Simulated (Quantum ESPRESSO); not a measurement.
# Collinear magnetic orders of Mn2N with Quantum ESPRESSO

Aim: find out which collinear order of Mn2N costs least.

Calculated with Quantum ESPRESSO 7.5; PBEsol; plane waves with GBRV 1.5 PBEsol potentials, no spin-orbit coupling.

### Step 1. Starting point

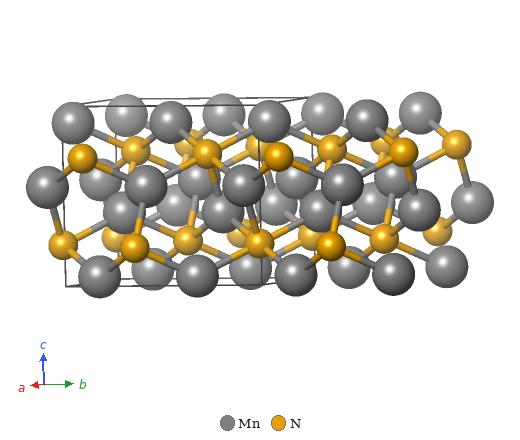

The starting structure, seen slightly off an axis (manganese grey, nitrogen orange). 2×2×1 cells are drawn. Some periodic images of atoms are drawn too.

The cell comes from Materials Project 2023-11-01, a database of computed structures, and need not be the stable phase.

### Step 2. Run 1, typed as ferro ++++++++

The signs are those of the starting moments on the seeded atoms, the atoms that are given a moment.

pw.in

```
&CONTROL
  calculation = 'scf'
  prefix = 'pwscf'
  outdir = './tmp'
  pseudo_dir = './pseudo'
  disk_io = 'nowf'
/
&SYSTEM
  ibrav = 0
  celldm(1) = 8
  nat = 12
  ntyp = 2
  ecutwfc = 40
  ecutrho = 280
  nbnd = 105
  occupations = 'smearing'
  smearing = 'fd'
  degauss = 0.00367493
  nspin = 2
  starting_magnetization(1) = 0.3
  starting_magnetization(2) = 0
/
&ELECTRONS
  conv_thr = 2.4d-08
  electron_maxstep = 150
  mixing_beta = 0.3
/
ATOMIC_SPECIES
Mn     54.9380 mn_pbesol_v1.5.uspp.F.UPF
N      14.0070 n_pbesol_v1.2.uspp.F.UPF
CELL_PARAMETERS alat
   1.0371544611463    0.0000000000000    0.0000000000000
   0.0000000000000    1.3282226101311    0.0000000000000
   0.0000000000000    0.0000000000000    1.1509540518066
ATOMIC_POSITIONS crystal
Mn      0.7454643500    0.3765306000    0.0823664100
Mn      0.2454643500    0.1234694000    0.9176335900
Mn      0.7545356500    0.1234694000    0.5823664100
Mn      0.2545356500    0.3765306000    0.4176335900
Mn      0.7454643500    0.6234694000    0.5823664100
Mn      0.2454643500    0.8765306000    0.4176335900
Mn      0.7545356500    0.8765306000    0.0823664100
Mn      0.2545356500    0.6234694000    0.9176335900
N       0.0000000000    0.3721698000    0.7500000000
N       0.5000000000    0.1278302000    0.2500000000
N       0.0000000000    0.6278302000    0.2500000000
N       0.5000000000    0.8721698000    0.7500000000
K_POINTS automatic
4 4 4 0 0 0
```

Run with:

```bash
$ OMP_NUM_THREADS=1 mpirun -n 4 pw.x -nk 4 -in pw.in > pw.out
```

The log of the run:

```text
Program PWSCF v.7.5 starts

     Message from routine setup:
     using ibrav=0 with symmetry is DISCOURAGED, use correct ibrav instead

     K-points division:     npool     =       4
     Subspace diagonalization in iterative solution of the eigenvalue problem:

     G-vector sticks info
     --------------------
     sticks:   dense  smooth     PW     G-vecs:    dense   smooth      PW
     Sum        1965    1127    333                64209    27743    4529

     Using Slab Decomposition

     bravais-lattice index     =            0
     lattice parameter (alat)  =       8.0000  a.u.
     unit-cell volume          =     811.7873 (a.u.)^3
     number of atoms/cell      =           12
     number of atomic types    =            2
     number of electrons       =       140.00
     number of Kohn-Sham states=          105
     kinetic-energy cutoff     =      40.0000  Ry
     charge density cutoff     =     280.0000  Ry
     scf convergence threshold =      2.4E-08
     mixing beta               =       0.3000
     number of iterations used =            8  plain     mixing
     Exchange-correlation= SLA  PW   PSX  PSC
                           (   1   4  10   8   0   0   0)

     celldm(1)=   8.000000  celldm(2)=   0.000000  celldm(3)=   0.000000
     celldm(4)=   0.000000  celldm(5)=   0.000000  celldm(6)=   0.000000

     crystal axes: (cart. coord. in units of alat)
               a(1) = (   1.037154   0.000000   0.000000 )
               a(2) = (   0.000000   1.328223   0.000000 )
               a(3) = (   0.000000   0.000000   1.150954 )

     reciprocal axes: (cart. coord. in units 2 pi/alat)
               b(1) = (  0.964177  0.000000  0.000000 )
               b(2) = (  0.000000  0.752886  0.000000 )
               b(3) = (  0.000000  0.000000  0.868844 )

     PseudoPot. # 1 for Mn read from file:
     mn_pbesol_v1.5.uspp.F.UPF
     Pseudo is Ultrasoft + core correction, Zval = 15.0
     Generated by new atomic code, or converted to UPF format
     Using radial grid of  859 points,  6 beta functions with:
                l(1) =   0
                l(2) =   0
                l(3) =   1
                l(4) =   1
                l(5) =   2
                l(6) =   2
     Q(r) pseudized with  8 coefficients,  rinner =    0.950   0.950   0.950
                                                       0.950   0.950

     PseudoPot. # 2 for N  read from file:
     n_pbesol_v1.2.uspp.F.UPF
     Pseudo is Ultrasoft + core correction, Zval =  5.0
     Generated by new atomic code, or converted to UPF format
     Using radial grid of  729 points,  4 beta functions with:
                l(1) =   0
                l(2) =   0
                l(3) =   1
                l(4) =   1
     Q(r) pseudized with  8 coefficients,  rinner =    0.900   0.900   0.900

     atomic species   valence    mass     pseudopotential
     Mn               15.00    54.93800     Mn( 1.00)
     N                 5.00    14.00700     N ( 1.00)

     Starting magnetic structure
     atomic species   magnetization
     Mn              0.300
     N               0.000

      8 Sym. Ops., with inversion, found ( 6 have fractional translation)

   Cartesian axes

     site n.     atom                  positions (alat units)
         1        Mn     tau(   1) = (   0.7731617   0.5001165   0.0948000  )
         2        Mn     tau(   2) = (   0.2545844   0.1639948   1.0561541  )
         3        Mn     tau(   3) = (   0.7825700   0.1639948   0.6702770  )
         4        Mn     tau(   4) = (   0.2639928   0.5001165   0.4806771  )
         5        Mn     tau(   5) = (   0.7731617   0.8281062   0.6702770  )
         6        Mn     tau(   6) = (   0.2545844   1.1642278   0.4806771  )
         7        Mn     tau(   7) = (   0.7825700   1.1642278   0.0948000  )
         8        Mn     tau(   8) = (   0.2639928   0.8281062   1.0561541  )
         9        N      tau(   9) = (   0.0000000   0.4943243   0.8632155  )
        10        N      tau(  10) = (   0.5185772   0.1697870   0.2877385  )
        11        N      tau(  11) = (   0.0000000   0.8338983   0.2877385  )
        12        N      tau(  12) = (   0.5185772   1.1584356   0.8632155  )

     number of k points=    27  Fermi-Dirac smearing, width (Ry)=  0.0037
                       cart. coord. in units 2pi/alat
        k(    1) = (   0.0000000   0.0000000   0.0000000), wk =   0.0156250
        k(    2) = (   0.0000000   0.0000000   0.2172111), wk =   0.0312500
        k(    3) = (   0.0000000   0.0000000  -0.4344222), wk =   0.0156250
        k(    4) = (   0.0000000   0.1882215   0.0000000), wk =   0.0312500
        k(    5) = (   0.0000000   0.1882215   0.2172111), wk =   0.0625000
        [... 22 further k-points ...]

     Dense  grid:    64209 G-vectors     FFT dimensions: (  48,  60,  50)

     Smooth grid:    27743 G-vectors     FFT dimensions: (  36,  48,  40)

     Check: negative core charge=   -0.000067
     Generating pointlists ...
     new r_m :   0.1896 (alat units)  1.5164 (a.u.) for type    1
     new r_m :   0.1896 (alat units)  1.5164 (a.u.) for type    2

     Initial potential from superposition of free atoms

     starting charge     135.9993, renormalised to     140.0000
     Starting wfcs are  120 randomized atomic wfcs

     Self-consistent Calculation

     iteration #  1     ecut=    40.00 Ry     beta= 0.30
     Davidson diagonalization with overlap
     ethr =  1.00E-02,  avg # of iterations =  2.7

     total energy              =   -1766.56441670 Ry
     estimated scf accuracy    <      11.66959974 Ry

     total magnetization       =    19.52 Bohr mag/cell
     absolute magnetization    =    20.27 Bohr mag/cell

     iteration #  2     ecut=    40.00 Ry     beta= 0.30
     Davidson diagonalization with overlap
     ethr =  8.34E-03,  avg # of iterations =  2.0

     total energy              =   -1768.89816074 Ry
     estimated scf accuracy    <       1.59042696 Ry

     total magnetization       =    20.25 Bohr mag/cell
     absolute magnetization    =    22.31 Bohr mag/cell

     iteration #  3     ecut=    40.00 Ry     beta= 0.30
     Davidson diagonalization with overlap
     ethr =  1.14E-03,  avg # of iterations =  1.6

     total energy              =   -1769.23213147 Ry
     estimated scf accuracy    <       0.23848619 Ry

     total magnetization       =    20.22 Bohr mag/cell
     absolute magnetization    =    21.86 Bohr mag/cell

     [... further iterations left out ...]

     iteration # 10     ecut=    40.00 Ry     beta= 0.30
     Davidson diagonalization with overlap
     ethr =  1.22E-08,  avg # of iterations =  2.5

     total energy              =   -1769.32206590 Ry
     estimated scf accuracy    <       0.00000812 Ry

     total magnetization       =    16.69 Bohr mag/cell
     absolute magnetization    =    18.06 Bohr mag/cell

     iteration # 11     ecut=    40.00 Ry     beta= 0.30
     Davidson diagonalization with overlap
     ethr =  5.80E-09,  avg # of iterations =  1.5

     total energy              =   -1769.32207025 Ry
     estimated scf accuracy    <       0.00000025 Ry

     total magnetization       =    16.72 Bohr mag/cell
     absolute magnetization    =    18.09 Bohr mag/cell

     iteration # 12     ecut=    40.00 Ry     beta= 0.30
     Davidson diagonalization with overlap
     ethr =  1.75E-10,  avg # of iterations =  2.0

     total energy              =   -1769.32207039 Ry
     estimated scf accuracy    <       0.00000010 Ry

     total magnetization       =    16.72 Bohr mag/cell
     absolute magnetization    =    18.09 Bohr mag/cell

     iteration # 13     ecut=    40.00 Ry     beta= 0.30
     Davidson diagonalization with overlap
     ethr =  7.17E-11,  avg # of iterations =  2.0

     Magnetic moment per site  (integrated on atomic sphere of radius R)
     atom   1 (R=0.190)  charge= 12.0006  magn=  1.9288
     atom   2 (R=0.190)  charge= 12.0006  magn=  1.9288
     atom   3 (R=0.190)  charge= 12.0006  magn=  1.9288
     atom   4 (R=0.190)  charge= 12.0006  magn=  1.9288
     atom   5 (R=0.190)  charge= 12.0006  magn=  1.9288
     atom   6 (R=0.190)  charge= 12.0006  magn=  1.9288
     atom   7 (R=0.190)  charge= 12.0006  magn=  1.9288
     atom   8 (R=0.190)  charge= 12.0006  magn=  1.9288
     atom   9 (R=0.190)  charge=  4.2273  magn= -0.1212
     atom  10 (R=0.190)  charge=  4.2273  magn= -0.1212
     atom  11 (R=0.190)  charge=  4.2273  magn= -0.1212
     atom  12 (R=0.190)  charge=  4.2273  magn= -0.1212

     End of self-consistent calculation

     [... lines left out ...]
     the Fermi energy is    17.0376 ev

!    total energy              =   -1769.32207056 Ry
     estimated scf accuracy    <          4.7E-09 Ry
     smearing contrib. (-TS)   =      -0.00525389 Ry
     internal energy E=F+TS    =   -1769.31681667 Ry

     The total energy is F=E-TS. E is the sum of the following terms:
     one-electron contribution =    -729.12614313 Ry
     hartree contribution      =     444.06534239 Ry
     xc contribution           =    -231.99105832 Ry
     ewald contribution        =   -1252.26495761 Ry

     total magnetization       =    16.72 Bohr mag/cell
     absolute magnetization    =    18.08 Bohr mag/cell

     convergence has been achieved in  13 iterations

=------------------------------------------------------------------------------=
   JOB DONE.
=------------------------------------------------------------------------------=
```

It took 2.7 min on 4 MPI ranks of Arm Neoverse V1, shared host; peak memory 0.88 GiB.

Spin moment in the atom's sphere by atom:

```
atom  spin moment in the atom's sphere (μB)
 Mn1                                   1.93
 Mn2                                   1.93
 Mn3                                   1.93
 Mn4                                   1.93
 Mn5                                   1.93
 Mn6                                   1.93
 Mn7                                   1.93
 Mn8                                   1.93
  N9                                  -0.12
 N10                                  -0.12
 N11                                  -0.12
 N12                                  -0.12
```

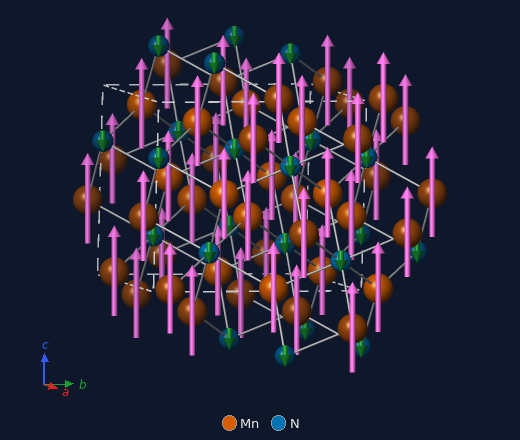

Spin moment in the atom's sphere as arrows, the longest 1.93 μB. Up and down stand for the sign. Arrows give size and sign along the axis of quantisation, drawn up and down the page. Each arrow also spans its atom, so small moments look longer than they are. The two directions have two colours. 2×1×1 cells are drawn. Some periodic images of atoms are drawn too.

This step gave:

| Item | Value |
| --- | --- |
| smearing term TS | 0.07148 eV |
| magnetization | 16.72 μB |
| absolute magnetization | 18.08 μB |
| final state | ferromagnetic |

[end of part 1 of 3]

[Logs and program files are shortened in this print: banners, set-up blocks, solver, clock and traceback lines can be left out without a mark of their own.]

[Logs are printed without paths, hosts, clocks, repeated set-up lines and the standing remarks that a program may print on its own settings, such as how far it seeks lower states.]

[Hosts, paths, dates, database ids (printed as entryN), source tags and the programs' standing remarks are cut or masked in the printed files.]

[Where a cell is said to come from a database of computed structures, the database is the Materials Project.]
